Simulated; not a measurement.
# YBrO: crystal structure

YBrO in the tetragonal space group P4/nmm, a = 3.840 Å and c = 8.587 Å. This is the relaxed structure, by r²SCAN.

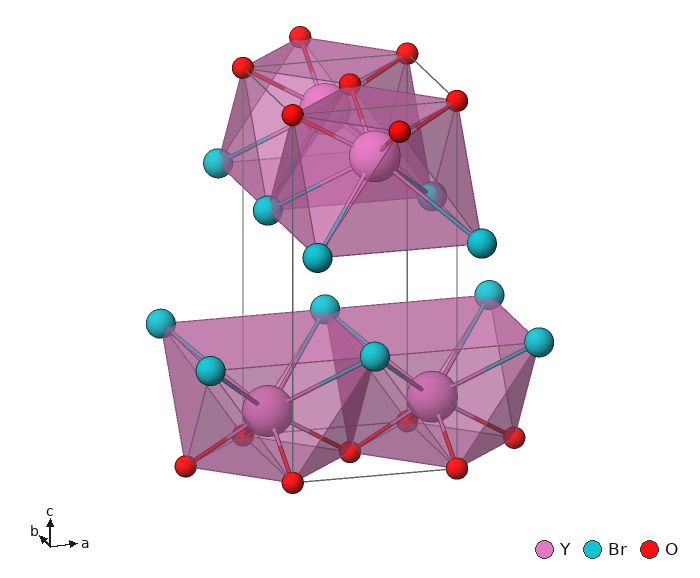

The Y atoms sit inside the shaded polyhedra. The frame is the conventional cell. Atoms beyond the cell are drawn where they complete the neighbours of those inside.

Each Y has four O and four Br neighbours, four at 2.23 Å and four at 3.18 Å, at the corners of a distorted square antiprism. Each Br is bound to four Y. Each O is bound to four Y. The bonds drawn link the atoms into layers; none run from one layer to the next.

The conventional cell holds 2 formula units in 126.6 Å³, which makes a density of 4.85 g/cm³. The structure is taken as given: this run doesn't tell whether it is the form that the compound takes at room conditions.

The run (cell relaxation, r2SCAN, YBrO, 6 atoms, k-mesh 6×6×4, cutoff 500 eV) took 20 s on 4 threads of Arm Neoverse V2, shared host.
